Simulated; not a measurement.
**W4O: geometry relaxation (part 1 of 3)**

System: W4O (slab, 5 atoms in the cell).
Method: DFT r2SCAN, scalar-relativistic, plane waves, PAW, no spin polarisation.

The structure derives from an entry of the Crystallography Open Database. The input holds or restrains some coordinates. Forces given for the steps count only the free coordinates. It belongs to a series of runs on one base structure; here: O put at a bridge W-W site. Figures and captions count atoms from 1; the log counts them from 0 in places.

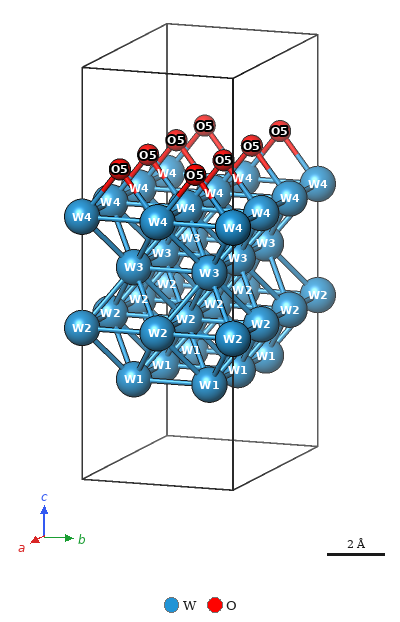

Fig. 1: The structure as given in the input (ball-and-stick view of the 3 × 2 repeat of the cell, with the vacuum cut short, seen slightly off an axis; atoms are numbered from 1 in the order of the input). An atom can appear more than once, as a periodic image. Near neighbours in the periodic cell (some may lie outside the picture): W has 8 W at 2.84 Å; W has 12 W at 2.82 to 2.85 Å; W has 2 O at 2.29 Å and 8 W at 2.82 to 2.84 Å; O has 2 W at 2.29 Å.

Results in brief

| quantity | value |
| --- | --- |
| outcome | converged under the restraints of the input |
| electrons treated | 62 |
| free energy | −42153.5089 eV |
| work function, top face | 6.41 eV |
| work function, bottom face | 4.58 eV |
| Fermi energy | 3.709 eV |
| gap on the k-point mesh | none (metallic) |
| final volume | 201.93 Å³ |
| work function (upper face) | 6.41 eV |
| largest force (length of the vector) at the end, held atoms and coordinates included | 0.034 eV/Å |
| hardware | 2 threads of Arm Neoverse V2, 24 GiB of memory available, shared host |
| wall time | 3.2 min (CPU time 6.4 min) |
| peak memory | 1 GiB |

Warnings of the run: the exchange-correlation potential is rough where the density is thin. Spin–orbit coupling is left out, which matters for W.

Input file
```yaml
crystal:
  lattice:
    - [2.8405558792, 0.0, 0.0]
    - [0.0, 2.8405558792, 0.0]
    - [0.0, 0.0, 25.0257289735]
  atoms:
    - { symbol: W, position: [0.5, 0.5, 0.3396504457] }
    - { symbol: W, position: [0.0, 0.0, 0.4199108979] }
    - { symbol: W, position: [0.5, 0.5, 0.5005678983] }
    - { symbol: W, position: [0.0, 0.0, 0.5796143838] }
    - { symbol: O, position: [0.0, 0.5, 0.6515403605] }
basis:
  ecutwfc: 500
kpoints:
  mp_grid: { grid: [10, 10, 1] }
hamiltonian:
  xc: r2scan
scf:
  occupations: { method: gaussian, width: 0.1 }
output:
  forces: true
  eigenvalues: true
  write_density: true
  write_potential: true
  elf: true
  volumetric_format: npy
relax:
  adjacent_minimum: "off"
  f_tol: 0.03
  max_steps: 70
  constraints: [{ sites: [0, 1] }]
efield:
  axis: 3
  dipole_correction: true
  ramp_width: 0.04
```

Command:
```bash
dft run input.yaml --threads 2 --pin off --max-ram 5120MiB --backend cpu --events-out ev --progress --plain --runs-dir out
```

The program's output
```
Engine: dft, aarch64-unknown-linux-gnu
Pseudopotentials: kind: paw
Pseudopotential: W, paw, valence charge 14, recommended cutoff 500 eV (meta_gga), W.paw
Pseudopotential: O, paw, valence charge 6, recommended cutoff 500 eV (meta_gga), O.paw
Functional definition: r2SCAN
  parameter k0 = 0.174
  parameter k1 = 0.065
  parameter a1 = 4.9479
  exchange = r2scan_x(k0 = k0, k1 = k1, a1 = a1)
  correlation = r2scan_c
Crystal: 5 atoms, lattice volume = 201.927 Å³
Basis set: ecut = 500 eV, 5163 PW (Γ), exchange–correlation on 96×96×768 points (64 copies of the dense FFT grid, shifted against one another)
Bands: 38, of which v1, the nominal top of the filled ones, is band 31 counted from 1 (30 counted from 0)
Symmetry: 4 space group operations
Space group: Pmm2 (ITA 25), of the structure as read, at distance tolerance 5.9e-5 Å
k-points: 36 of 100
Non-local potential: W, projectors of the file, l = 0: 3, l = 1: 2, l = 2: 2, l = 3: 1
Non-local potential: O, projectors of the file, l = 0: 2, l = 1: 2, l = 2: 1
PAW form: soft (Blöchl's): semilocal exchange-correlation on the pseudo side does not see the compensation charge
PAW frozen core: W, regenerated for the run's functional (the file was generated under x = pbe(κ = 0.804, μ = 0.2195149727645171), c = pbe(β = 0.06672455060314922))
PAW frozen core: O, regenerated for the run's functional (the file was generated under x = pbe(κ = 0.804, μ = 0.2195149727645171), c = pbe(β = 0.06672455060314922))
PAW one-centre angular grid: W, 590 points (default); XC on 160 Gauss nodes
PAW one-centre angular grid: O, 302 points (default); XC on 160 Gauss nodes
Initial density: superposition of atomic densities (neutral atoms: chi_scale 0, normalization atom), corrected by the library's trained network
Initial wavefunctions: pseudopotential atomic-orbital guess
Functional: x = r2scan, c = r2scan; τ floored in thin density (d = 2e-4 eV/Å³)
SCF iter   1: F=—  HF=-42151.296302 eV  |F-HF|=—  |Δ(HF+E_count)|=         —  Δρ=1.56e-2  dr2=6.64e0  dr2_τ=2.51e-1  ethr=1.77e-3  p=-0.194 e·Å  D=-1.74e-1 V/Å  ΔV_dip=4.36 eV  dr2_dipole=1.50e0  V_vac-E_F(+/−)=9.34/4.98 eV  ⟨swp⟩=9.1  Hψ=7169  notcnv=0
efield: sawtooth ramp at fractional position 0.9756 (placed from the atoms, in the widest stretch of the axis that holds none; the zero of the levels goes with the place), width 0.0400; the density the first Hamiltonian is built on has a dipole p = -0.194 e·Å; the dipole correction subtracts the counter field D = -1.74e-1 V/Å, which shifts the + side's vacuum level by +4.36 eV against the − side's; the planar-averaged density in the ramp window peaks in size at 1.3e-5 e/Å³
preconditioner: auto → LDOS  [metal: Δε(μ)=0.004 eV  Ē_g=5.503 eV  σ=0.100 eV  W_gap=0.02  n_scr=28 (ndim 8)  ℏωp=14.3 eV  f_vac=0.563  D(μ)=7.43/eV (n_scr^D=64)  β→1.0]
SCF iter   2: F=—  HF=-42151.151673 eV  |F-HF|=—  |Δ(HF+E_count)|=   1.45e-1  Δρ=3.73e-3  dr2=1.81e-1  dr2_τ=4.45e-2  ethr=1.77e-3  p=-0.205 e·Å  D=-1.83e-1 V/Å  ΔV_dip=4.59 eV  dr2_dipole=4.50e-2  V_vac-E_F(+/−)=9.23/4.64 eV  ⟨swp⟩=2.1  Hψ=1845  notcnv=0  defer=46
SCF iter   3: F=—  HF=-42151.179645 eV  |F-HF|=—  |Δ(HF+E_count)|=   2.80e-2  Δρ=1.58e-3  dr2=4.23e-2  dr2_τ=9.79e-4  ethr=2.91e-4  p=-0.203 e·Å  D=-1.82e-1 V/Å  ΔV_dip=4.55 eV  dr2_dipole=1.03e-2  V_vac-E_F(+/−)=9.21/4.66 eV  ⟨swp⟩=2.1  Hψ=1569  notcnv=0  defer=50
SCF iter   4: F=—  HF=-42151.179939 eV  |F-HF|=—  |Δ(HF+E_count)|=   2.94e-4  Δρ=4.78e-4  dr2=8.07e-3  dr2_τ=4.24e-5  ethr=6.82e-5  p=-0.204 e·Å  D=-1.83e-1 V/Å  ΔV_dip=4.57 eV  dr2_dipole=2.78e-3  V_vac-E_F(+/−)=9.21/4.64 eV  ⟨swp⟩=1.7  Hψ=1412  notcnv=0  defer=50
SCF iter   5: F=—  HF=-42151.180334 eV  |F-HF|=—  |Δ(HF+E_count)|=   3.95e-4  Δρ=1.38e-4  dr2=3.92e-4  dr2_τ=2.91e-6  ethr=1.30e-5  p=-0.204 e·Å  D=-1.83e-1 V/Å  ΔV_dip=4.58 eV  dr2_dipole=1.03e-4  V_vac-E_F(+/−)=9.21/4.64 eV  ⟨swp⟩=1.9  Hψ=1530  notcnv=0  defer=49
SCF iter   6: F=-42151.180358 eV  HF=-42151.180378 eV  |F-HF|=1.98e-5  |Δ(HF+E_count)|=   4.42e-5  Δρ=5.49e-5  dr2=2.01e-5  dr2_τ=2.13e-6  ethr=3.63e-8  p=-0.204 e·Å  D=-1.83e-1 V/Å  ΔV_dip=4.58 eV  dr2_dipole=5.42e-6  V_vac-E_F(+/−)=9.22/4.64 eV  ⟨swp⟩=23.6  Hψ=17170  notcnv=0
SCF 1 converged in 6 iterations: F = -42151.180358 eV  dr2 = 2.01e-5
  Residual-converged pass: ⟨swp⟩=1.0  Hψ=1513  notcnv=0  max |occ|·‖R‖ = 7.1e-9 eV (tolerance 1.0e-8 eV)  dr2=2.01e-5  dr2_τ=2.13e-6  dr2_onsite=1.69e-7  max |Δocc| = 2.2e-10
  greatest PAW one-centre occupation: 0.999 electrons in one spin orbital (limit 2), on the W atom at site 0 (counted from 0), in its partial waves of l = 0
relax step   1: F+E_penalty+E_count = -42151.18035792 eV  Δ(F+E_penalty+E_count) = +0.000e0 eV  max|allowed force component| = 6.311e0 eV/Å  Δτ_max = 0.0000 Å  (6 SCF iters, dr2 threshold 2.25e-5 eV, accepted)
Initial density: handed on by an earlier stage of this run
Initial wavefunctions: those handed on with the density
SCF iter   1: F=—  HF=-42152.409688 eV  |F-HF|=—  |Δ(HF+E_count)|=         —  Δρ=1.97e-2  dr2=5.55e0  dr2_τ=5.77e0  ethr=3.10e-3  p=-0.204 e·Å  D=-1.83e-1 V/Å  ΔV_dip=4.58 eV  dr2_dipole=2.14e0  V_vac-E_F(+/−)=9.02/4.45 eV  ⟨swp⟩=6.1  Hψ=4873  notcnv=0  defer=11
efield: sawtooth ramp at fractional position 0.9756 (handed on by an earlier solve), width 0.0400; the density the first Hamiltonian is built on has a dipole p = -0.204 e·Å; the dipole correction subtracts the counter field D = -1.83e-1 V/Å, which shifts the + side's vacuum level by +4.58 eV against the − side's; the planar-averaged density in the ramp window peaks in size at 1.5e-6 e/Å³
preconditioner: auto → LDOS  [metal: Δε(μ)=0.027 eV  Ē_g=5.897 eV  σ=0.100 eV  W_gap=0.15  n_scr=28 (ndim 8)  ℏωp=14.3 eV  f_vac=0.569  D(μ)=6.18/eV (n_scr^D=46)  β→1.0]
SCF iter   2: F=—  HF=-42153.172934 eV  |F-HF|=—  |Δ(HF+E_count)|=   7.63e-1  Δρ=1.15e-2  dr2=4.98e-1  dr2_τ=6.00e-2  ethr=3.10e-3  p=-0.101 e·Å  D=-9.04e-2 V/Å  ΔV_dip=2.26 eV  dr2_dipole=7.27e-2  V_vac-E_F(+/−)=6.87/4.61 eV  ⟨swp⟩=2.8  Hψ=2455  notcnv=0  defer=51
SCF iter   3: F=—  HF=-42153.138273 eV  |F-HF|=—  |Δ(HF+E_count)|=   3.47e-2  Δρ=2.62e-3  dr2=3.06e-2  dr2_τ=3.10e-3  ethr=8.03e-4  p=-0.132 e·Å  D=-1.19e-1 V/Å  ΔV_dip=2.97 eV  dr2_dipole=3.54e-5  V_vac-E_F(+/−)=7.57/4.60 eV  ⟨swp⟩=2.2  Hψ=2075  notcnv=0  defer=51
SCF iter   4: F=—  HF=-42153.138664 eV  |F-HF|=—  |Δ(HF+E_count)|=   3.91e-4  Δρ=1.04e-3  dr2=7.27e-3  dr2_τ=5.41e-4  ethr=4.94e-5  p=-0.132 e·Å  D=-1.19e-1 V/Å  ΔV_dip=2.97 eV  dr2_dipole=4.54e-4  V_vac-E_F(+/−)=7.56/4.59 eV  ⟨swp⟩=2.1  Hψ=1975  notcnv=0  defer=51
SCF iter   5: F=—  HF=-42153.138709 eV  |F-HF|=—  |Δ(HF+E_count)|=   4.51e-5  Δρ=3.02e-4  dr2=1.64e-3  dr2_τ=2.87e-5  ethr=1.17e-5  p=-0.134 e·Å  D=-1.20e-1 V/Å  ΔV_dip=3.01 eV  dr2_dipole=5.91e-4  V_vac-E_F(+/−)=7.60/4.59 eV  ⟨swp⟩=2.0  Hψ=1831  notcnv=0  defer=51
SCF iter   6: F=—  HF=-42153.138707 eV  |F-HF|=—  |Δ(HF+E_count)|=   2.04e-6  Δρ=1.52e-4  dr2=3.33e-4  dr2_τ=1.85e-6  ethr=2.65e-6  p=-0.134 e·Å  D=-1.20e-1 V/Å  ΔV_dip=3.00 eV  dr2_dipole=1.08e-4  V_vac-E_F(+/−)=7.59/4.59 eV  ⟨swp⟩=1.8  Hψ=1619  notcnv=0  defer=51
SCF iter   7: F=-42153.138709 eV  HF=-42153.138710 eV  |F-HF|=9.57e-7  |Δ(HF+E_count)|=   2.97e-6  Δρ=2.96e-5  dr2=2.86e-6  dr2_τ=3.25e-7  ethr=1.61e-7  p=-0.134 e·Å  D=-1.20e-1 V/Å  ΔV_dip=3.00 eV  dr2_dipole=3.37e-7  V_vac-E_F(+/−)=7.59/4.59 eV  ⟨swp⟩=22.9  Hψ=15939  notcnv=0
SCF 2 converged in 7 iterations: F = -42153.138709 eV  dr2 = 2.86e-6
  Residual-converged pass: ⟨swp⟩=1.0  Hψ=1512  notcnv=0  max |occ|·‖R‖ = 7.1e-9 eV (tolerance 1.0e-8 eV)  dr2=2.86e-6  dr2_τ=3.25e-7  dr2_onsite=4.74e-8  max |Δocc| = 1.6e-10
relax step   2: F+E_penalty+E_count = -42153.13870914 eV  Δ(F+E_penalty+E_count) = -1.958e0 eV  max|allowed force component| = 3.538e0 eV/Å  Δτ_max = 0.1949 Å  (7 SCF iters, dr2 threshold 1.00e-4 eV, accepted)
iter 1 solved again at ethr=1.27e-3 eV; its pass at ethr=3.10e-3 eV (dr2=7.87e-1 eV) is discarded
SCF iter   1: F=—  HF=-42152.796851 eV  |F-HF|=—  |Δ(HF+E_count)|=         —  Δρ=1.33e-2  dr2=7.94e-1  dr2_τ=3.74e0  ethr=1.27e-3  p=-0.134 e·Å  D=-1.20e-1 V/Å  ΔV_dip=3.00 eV  dr2_dipole=1.53e-2  V_vac-E_F(+/−)=7.44/4.44 eV  ⟨swp⟩=1.1  Hψ=6289  notcnv=0  defer=36
efield: sawtooth ramp at fractional position 0.9756 (handed on by an earlier solve), width 0.0400; the density the first Hamiltonian is built on has a dipole p = -0.134 e·Å; the dipole correction subtracts the counter field D = -1.20e-1 V/Å, which shifts the + side's vacuum level by +3.00 eV against the − side's; the planar-averaged density in the ramp window peaks in size at 7.0e-7 e/Å³
preconditioner: auto → LDOS  [metal: Δε(μ)=0.010 eV  Ē_g=6.339 eV  σ=0.100 eV  W_gap=0.06  n_scr=28 (ndim 8)  ℏωp=14.3 eV  f_vac=0.575  D(μ)=4.82/eV (n_scr^D=16)  β→1.0]
SCF iter   2: F=—  HF=-42153.425683 eV  |F-HF|=—  |Δ(HF+E_count)|=   6.29e-1  Δρ=7.50e-3  dr2=1.64e-1  dr2_τ=1.40e-2  ethr=1.27e-3  p=-0.019 e·Å  D=-1.67e-2 V/Å  ΔV_dip=0.42 eV  dr2_dipole=4.44e-2  V_vac-E_F(+/−)=5.01/4.60 eV  ⟨swp⟩=3.1  Hψ=2741  notcnv=0  defer=37
SCF iter   3: F=—  HF=-42153.405130 eV  |F-HF|=—  |Δ(HF+E_count)|=   2.06e-2  Δρ=1.95e-3  dr2=4.22e-2  dr2_τ=1.20e-3  ethr=2.64e-4  p=-0.057 e·Å  D=-5.11e-2 V/Å  ΔV_dip=1.28 eV  dr2_dipole=8.93e-3  V_vac-E_F(+/−)=5.83/4.55 eV  ⟨swp⟩=2.8  Hψ=2486  notcnv=0  defer=46
SCF iter   4: F=—  HF=-42153.405760 eV  |F-HF|=—  |Δ(HF+E_count)|=   6.30e-4  Δρ=8.34e-4  dr2=2.10e-3  dr2_τ=3.35e-4  ethr=6.81e-5  p=-0.057 e·Å  D=-5.08e-2 V/Å  ΔV_dip=1.27 eV  dr2_dipole=2.54e-5  V_vac-E_F(+/−)=5.81/4.54 eV  ⟨swp⟩=2.0  Hψ=1577  notcnv=0  defer=46
SCF iter   5: F=—  HF=-42153.405853 eV  |F-HF|=—  |Δ(HF+E_count)|=   9.28e-5  Δρ=1.97e-4  dr2=1.98e-4  dr2_τ=2.18e-5  ethr=3.39e-6  p=-0.057 e·Å  D=-5.09e-2 V/Å  ΔV_dip=1.27 eV  dr2_dipole=5.50e-5  V_vac-E_F(+/−)=5.82/4.54 eV  ⟨swp⟩=2.7  Hψ=2349  notcnv=0  defer=46
SCF iter   6: F=-42153.405853 eV  HF=-42153.405867 eV  |F-HF|=1.37e-5  |Δ(HF+E_count)|=   1.38e-5  Δρ=7.51e-5  dr2=2.56e-5  dr2_τ=1.42e-6  ethr=1.61e-7  p=-0.057 e·Å  D=-5.07e-2 V/Å  ΔV_dip=1.27 eV  dr2_dipole=1.33e-7  V_vac-E_F(+/−)=5.81/4.54 eV  ⟨swp⟩=22.1  Hψ=15743  notcnv=0
SCF 3 converged in 6 iterations: F = -42153.405853 eV  dr2 = 2.56e-5
relax step   3: F+E_penalty+E_count = -42153.40585343 eV  Δ(F+E_penalty+E_count) = -2.671e-1 eV  max|allowed force component| = 1.832e0 eV/Å  Δτ_max = 0.1944 Å  (6 SCF iters, dr2 threshold 1.00e-4 eV, accepted)
SCF iter   1: F=—  HF=-42152.285264 eV  |F-HF|=—  |Δ(HF+E_count)|=         —  Δρ=1.65e-2  dr2=2.34e0  dr2_τ=9.00e0  ethr=3.10e-3  p=-0.057 e·Å  D=-5.07e-2 V/Å  ΔV_dip=1.27 eV  dr2_dipole=1.31e-1  V_vac-E_F(+/−)=6.02/4.75 eV  ⟨swp⟩=6.2  Hψ=4581  notcnv=0  defer=20
efield: sawtooth ramp at fractional position 0.9756 (handed on by an earlier solve), width 0.0400; the density the first Hamiltonian is built on has a dipole p = -0.057 e·Å; the dipole correction subtracts the counter field D = -5.07e-2 V/Å, which shifts the + side's vacuum level by +1.27 eV against the − side's; the planar-averaged density in the ramp window peaks in size at 2.2e-6 e/Å³
preconditioner: auto → LDOS  [metal: Δε(μ)=0.007 eV  Ē_g=6.362 eV  σ=0.100 eV  W_gap=0.04  n_scr=28 (ndim 8)  ℏωp=14.3 eV  f_vac=0.584  D(μ)=5.67/eV (n_scr^D=28)  β→1.0]
SCF iter   2: F=—  HF=-42153.508485 eV  |F-HF|=—  |Δ(HF+E_count)|=    1.22e0  Δρ=6.58e-3  dr2=3.15e-1  dr2_τ=2.49e-2  ethr=3.10e-3  p=-0.066 e·Å  D=-5.88e-2 V/Å  ΔV_dip=1.47 eV  dr2_dipole=5.09e-2  V_vac-E_F(+/−)=6.16/4.69 eV  ⟨swp⟩=2.2  Hψ=2382  notcnv=0  defer=57
SCF iter   3: F=—  HF=-42153.503580 eV  |F-HF|=—  |Δ(HF+E_count)|=   4.91e-3  Δρ=2.84e-3  dr2=6.39e-2  dr2_τ=2.60e-3  ethr=5.08e-4  p=-0.082 e·Å  D=-7.38e-2 V/Å  ΔV_dip=1.85 eV  dr2_dipole=5.28e-6  V_vac-E_F(+/−)=6.48/4.63 eV  ⟨swp⟩=2.1  Hψ=2053  notcnv=0  defer=57
SCF iter   4: F=—  HF=-42153.499496 eV  |F-HF|=—  |Δ(HF+E_count)|=   4.08e-3  Δρ=1.04e-3  dr2=8.08e-3  dr2_τ=4.17e-4  ethr=1.03e-4  p=-0.077 e·Å  D=-6.92e-2 V/Å  ΔV_dip=1.73 eV  dr2_dipole=7.50e-4  V_vac-E_F(+/−)=6.35/4.61 eV  ⟨swp⟩=2.4  Hψ=2213  notcnv=0  defer=57
SCF iter   5: F=—  HF=-42153.499065 eV  |F-HF|=—  |Δ(HF+E_count)|=   4.31e-4  Δρ=4.44e-4  dr2=8.33e-4  dr2_τ=3.77e-5  ethr=1.30e-5  p=-0.078 e·Å  D=-6.97e-2 V/Å  ΔV_dip=1.74 eV  dr2_dipole=4.42e-5  V_vac-E_F(+/−)=6.34/4.60 eV  ⟨swp⟩=2.2  Hψ=1876  notcnv=0  defer=57
SCF iter   6: F=-42153.498974 eV  HF=-42153.499046 eV  |F-HF|=7.17e-5  |Δ(HF+E_count)|=   1.96e-5  Δρ=9.94e-5  dr2=8.15e-5  dr2_τ=1.07e-6  ethr=1.61e-7  p=-0.079 e·Å  D=-7.05e-2 V/Å  ΔV_dip=1.76 eV  dr2_dipole=5.63e-6  V_vac-E_F(+/−)=6.36/4.60 eV  ⟨swp⟩=22.6  Hψ=16573  notcnv=0
SCF 4 converged in 6 iterations: F = -42153.498974 eV  dr2 = 8.15e-5
relax step   4: F+E_penalty+E_count = -42153.49897390 eV  Δ(F+E_penalty+E_count) = -9.312e-2 eV  max|allowed force component| = 4.956e-1 eV/Å  Δτ_max = 0.1949 Å  (6 SCF iters, dr2 threshold 1.00e-4 eV, accepted)
SCF iter   1: F=—  HF=-42153.405382 eV  |F-HF|=—  |Δ(HF+E_count)|=         —  Δρ=4.54e-3  dr2=4.36e-1  dr2_τ=4.75e-1  ethr=2.02e-3  p=-0.079 e·Å  D=-7.05e-2 V/Å  ΔV_dip=1.76 eV  dr2_dipole=7.73e-2  V_vac-E_F(+/−)=6.31/4.55 eV  ⟨swp⟩=3.5  Hψ=2799  notcnv=0  defer=51
efield: sawtooth ramp at fractional position 0.9756 (handed on by an earlier solve), width 0.0400; the density the first Hamiltonian is built on has a dipole p = -0.079 e·Å; the dipole correction subtracts the counter field D = -7.05e-2 V/Å, which shifts the + side's vacuum level by +1.76 eV against the − side's; the planar-averaged density in the ramp window peaks in size at 2.3e-6 e/Å³
preconditioner: auto → LDOS  [metal: Δε(μ)=0.016 eV  Ē_g=6.325 eV  σ=0.100 eV  W_gap=0.09  n_scr=28 (ndim 8)  ℏωp=14.3 eV  f_vac=0.580  D(μ)=5.24/eV (n_scr^D=16)  β→1.0]
SCF iter   2: F=—  HF=-42153.509879 eV  |F-HF|=—  |Δ(HF+E_count)|=   1.04e-1  Δρ=1.79e-3  dr2=1.54e-2  dr2_τ=2.62e-3  ethr=7.03e-4  p=-0.083 e·Å  D=-7.42e-2 V/Å  ΔV_dip=1.86 eV  dr2_dipole=3.25e-3  V_vac-E_F(+/−)=6.45/4.59 eV  ⟨swp⟩=1.9  Hψ=1878  notcnv=0  defer=49
SCF iter   3: F=—  HF=-42153.509559 eV  |F-HF|=—  |Δ(HF+E_count)|=   3.20e-4  Δρ=9.54e-4  dr2=9.09e-3  dr2_τ=2.70e-4  ethr=2.48e-5  p=-0.081 e·Å  D=-7.28e-2 V/Å  ΔV_dip=1.82 eV  dr2_dipole=1.10e-3  V_vac-E_F(+/−)=6.40/4.58 eV  ⟨swp⟩=3.1  Hψ=2537  notcnv=0  defer=49
SCF iter   4: F=—  HF=-42153.508602 eV  |F-HF|=—  |Δ(HF+E_count)|=   9.57e-4  Δρ=2.10e-4  dr2=3.45e-4  dr2_τ=1.79e-5  ethr=1.47e-5  p=-0.082 e·Å  D=-7.39e-2 V/Å  ΔV_dip=1.85 eV  dr2_dipole=4.12e-5  V_vac-E_F(+/−)=6.43/4.58 eV  ⟨swp⟩=2.0  Hψ=1930  notcnv=0  defer=49
SCF iter   5: F=-42153.508592 eV  HF=-42153.508599 eV  |F-HF|=6.58e-6  |Δ(HF+E_count)|=   2.86e-6  Δρ=8.29e-5  dr2=1.65e-5  dr2_τ=1.76e-6  ethr=2.90e-8  p=-0.083 e·Å  D=-7.42e-2 V/Å  ΔV_dip=1.86 eV  dr2_dipole=3.22e-7  V_vac-E_F(+/−)=6.44/4.58 eV  ⟨swp⟩=22.0  Hψ=16288  notcnv=0
SCF 5 converged in 5 iterations: F = -42153.508592 eV  dr2 = 1.65e-5
  Residual-converged pass: ⟨swp⟩=1.0  Hψ=1513  notcnv=0  max |occ|·‖R‖ = 7.0e-9 eV (tolerance 1.0e-8 eV)  dr2=1.65e-5  dr2_τ=1.76e-6  dr2_onsite=2.45e-7  max |Δocc| = 1.3e-10
relax step   5: F+E_penalty+E_count = -42153.50859234 eV  Δ(F+E_penalty+E_count) = -9.618e-3 eV  max|allowed force component| = 8.340e-2 eV/Å  Δτ_max = 0.0515 Å  (5 SCF iters, dr2 threshold 1.80e-5 eV, accepted)
```
